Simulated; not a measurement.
# Geometry relaxation, with input and output: H$_{2}$

- system: H$_{2}$
- method: RKS PBE0-D4/def2-TZVP

Figures and captions count atoms from 1; the log counts them from 0 in places.

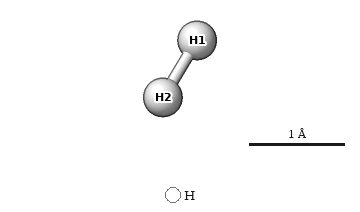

*The starting structure (ball-and-stick view, seen at an oblique angle; atoms are numbered from 1 in the order of the input).*

Bond lengths as drawn: H–H 0.76 Å.

**The input**
```yaml
crystal:
  periodic: [false, false, false]
  atoms:
    - {symbol: H, position_ang: [0.786745, -0.763689, 1.884776]}
    - {symbol: H, position_ang: [0.406894, -0.733756, 2.537815]}
basis:
  gaussian: {orbitals: def2-TZVP}
hamiltonian: {xc: pbe0, dispersion: d4}
relax: {f_tol: 0.005, max_steps: 200}
```

Launched with:
```bash
dft run in.yaml --threads 4 --pin off --events-out ev --progress --plain --max-ram 9574MiB
```

**Log**
```
Functional definition: PBE0
  name "PBE0"
  cite "Adamo & Barone, J. Chem. Phys. 110, 6158 (1999) doi:10.1063/1.478522"
  cite "Perdew, Burke & Ernzerhof, Phys. Rev. Lett. 77, 3865 (1996) doi:10.1103/PhysRevLett.77.3865"
  parent pbe
  parameter a = 0.25
  parameter kappa = 0.804
  parameter beta = 0.06672455060314922
  exchange = (1 - a)*pbe_x(kappa = kappa, mu = beta*pi^2/3) + a*exact_x
  correlation = pbe_c(beta = beta)
88 factors; their error is unknown
mean field evaluation 1: about -31.7054 eV, gradient 5.0e0 eV
mean field evaluation 2: about -31.7870 eV, gradient 7.2e-1 eV
mean field evaluation 4: about -31.7869 eV, gradient 5.8e-2 eV
mean field evaluation 8: about -31.7869 eV, gradient 1.6e-5 eV
mean field -31.78689675 eV, -1.1681469096 hartree, gradient 1.6e-5 eV, S^2 0.000000; 0 other end points of the search recorded, 0 dependent functions left out
the calculation of the forces begins
reference -31.78691268 eV, -1.1681474950 hartree; 1, 1 occupied and 11, 11 virtual orbitals, 88 factors
relax step   1: F+E_penalty+E_count = -31.78850731 eV  Δ(F+E_penalty+E_count) = +0.000e0 eV  max|allowed force component| = 3.009e-1 eV/Å  Δτ_max = 0.0000 Å  (15 SCF iters, accepted)
these checks for a lower state are left out or cut short: starts, cluster_reference, orbital_swaps, neighbouring_geometries, increment
88 factors; their error is unknown
mean field evaluation 16: about -31.7887 eV, gradient 8.2e-6 eV
mean field -31.78865270 eV, -1.1682114395 hartree, gradient 8.2e-6 eV, S^2 0.000000; 0 other end points of the search recorded, 0 dependent functions left out
the calculation of the forces begins
reference -31.78866856 eV, -1.1682120225 hartree; 1, 1 occupied and 11, 11 virtual orbitals, 88 factors
relax step   2: F+E_penalty+E_count = -31.79025925 eV  Δ(F+E_penalty+E_count) = -1.752e-3 eV  max|allowed force component| = 1.554e-3 eV/Å  Δτ_max = 0.0050 Å  (18 SCF iters, accepted)
88 factors; their error is unknown
mean field -31.78865270 eV, -1.1682114395 hartree, gradient 8.1e-6 eV, S^2 0.000000; 1 other end points of the search recorded, 0 dependent functions left out
the calculation of the forces begins
reference -31.78866856 eV, -1.1682120225 hartree; 1, 1 occupied and 11, 11 virtual orbitals, 88 factors
Total energy: -31.79027512 eV, -1.1682710623 hartree
Atom 0 at     0.784257    -0.763493     1.889053 Å, force    -0.000904     0.000071     0.001554 eV/Å
Atom 1 at     0.409382    -0.733952     2.533538 Å, force     0.000904    -0.000071    -0.001554 eV/Å
Dipole moment:     0.000000    -0.000000    -0.000000 e Å
```

**Trajectory as extended XYZ (Å, eV, eV/Å), 2 frames, from step=1 to step=2**
```
2
Properties=species:S:1:pos:R:3:forces:R:3 step=1 energy=-31.78851
H     0.7867   -0.7637    1.8848   -0.1750   0.0138   0.3009
H     0.4069   -0.7338    2.5378    0.1750  -0.0138  -0.3009
2
Properties=species:S:1:pos:R:3:forces:R:3 step=2 energy=-31.79026
H     0.7843   -0.7635    1.8891   -0.0009   0.0001   0.0016
H     0.4094   -0.7340    2.5335    0.0009  -0.0001  -0.0016
```

**Results in brief**

- outcome: converged
- total energy: −31.7903 eV
- mean-field energy: −31.7887 eV
- dispersion energy: −0.0016 eV
- SCF solution under orbital rotations: stable
- largest force (length of the vector) at the end: 0.002 eV/Å
- dipole moment: 0.00 D
- hardware: 4 threads of Intel Xeon @ 2.50GHz, 31 GiB of memory available, shared host
- peak memory: 0.46 GiB

The PBE0-D4/def2-TZVP relaxation behind this (2 atoms in its input) took 0.15 s of wall time on 4 threads of Intel Xeon Platinum 8259CL. The machine was shared, so the time is rough. The program was a development build.
